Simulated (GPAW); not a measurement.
GaP

```
Ga P
1.0
     3.84172    0.00000    0.00000
    -1.92086    3.32703    0.00000
     0.00000    0.00000    6.33293
Ga P
2 2
Direct
  0.33333 0.66667 0.00005
  0.66667 0.33333 0.50005
  0.33333 0.66667 0.37395
  0.66667 0.33333 0.87395
```

Space group P6₃mc; a structure from a database of computed crystals, not necessarily the ambient phase; computed pressure about 7 GPa in this cell.

All numbers below come from Kohn-Sham DFT of a periodic cell, RPBE, GPAW PAW data sets (gpaw-data 1.2.1) in GPAW 26.7.0.

Core electrons are frozen (PAW), and the valence fields are smoothed inside the atomic spheres.

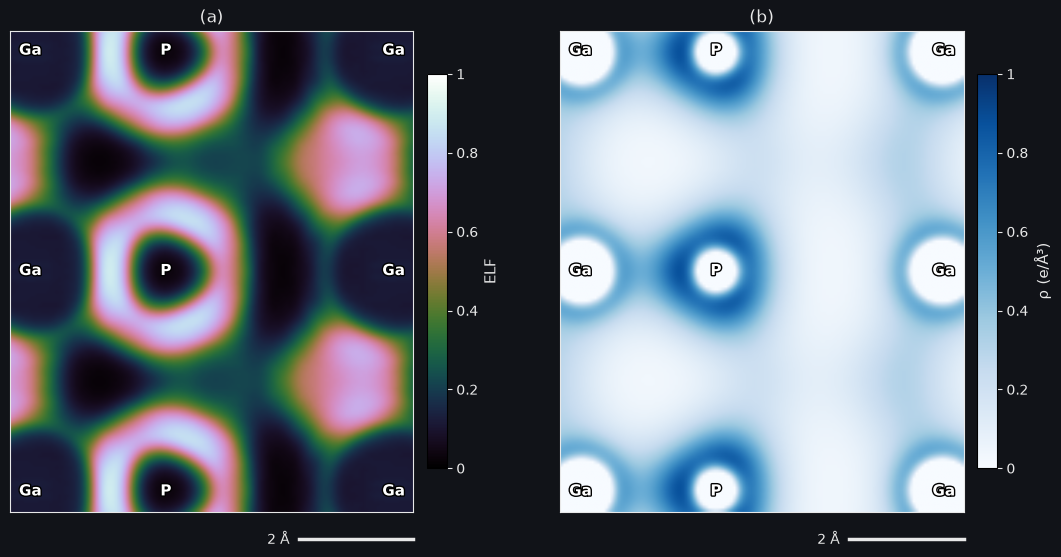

Figure 1. (a) ELF; (b) valence pseudo-density on the (11̄0) plane of the conventional cell.

### Read the bonding off the picture.

- The plane passes through Ga and P nuclei.
- Ga–P (2.37 Å): ρ is about 0.53 e/Å³ halfway; the ELF peaks at about 0.90 between the atoms, as expected for a covalent bond.
- Between the atoms the lowest density in this plane is 0.03 e/Å³.

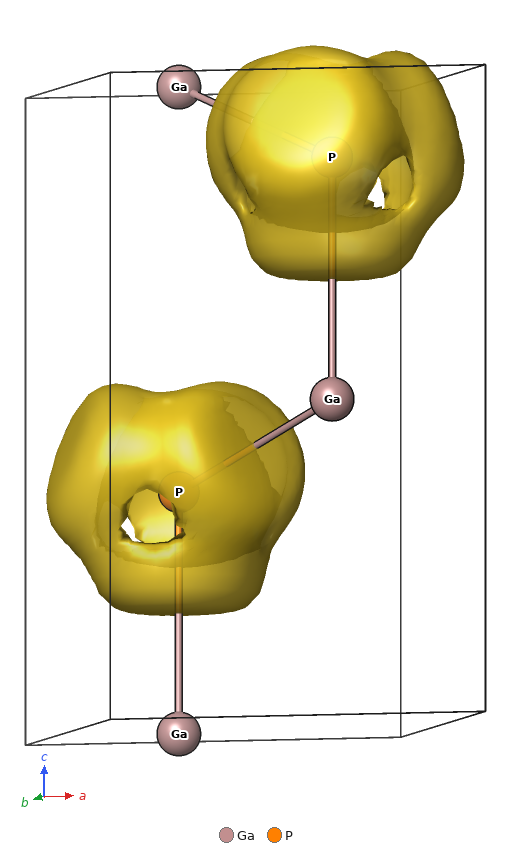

Figure 2. Isosurface of the ELF at 0.7 (yellow), seen at an oblique angle. Core shells and regions of very low density are left out. Sticks mark near contacts.

### Identify the bonds, lone pairs and shells in this picture.

At this value the surface marks out two regions on P in which the atom's valence shell and bonds are merged, counted in one cell of 4 atoms. Any copies at cell faces, edges or corners count once. Along the contacts the grid gives the following. Ga–P (2.36 Å): the ELF peaks at about 0.90 between the atoms; a shared electron pair.

### Does the calculation give a band gap?

It is gapped, with a Kohn–Sham gap of 1.5 eV on the k-point mesh, an upper bound to the gap of this method.

Time and hardware: the GPAW run behind this (4 atoms in its input) needed 10 s on one thread of Intel Xeon Platinum 8488C (Sapphire Rapids). The host was shared with other jobs, which can slow a run.
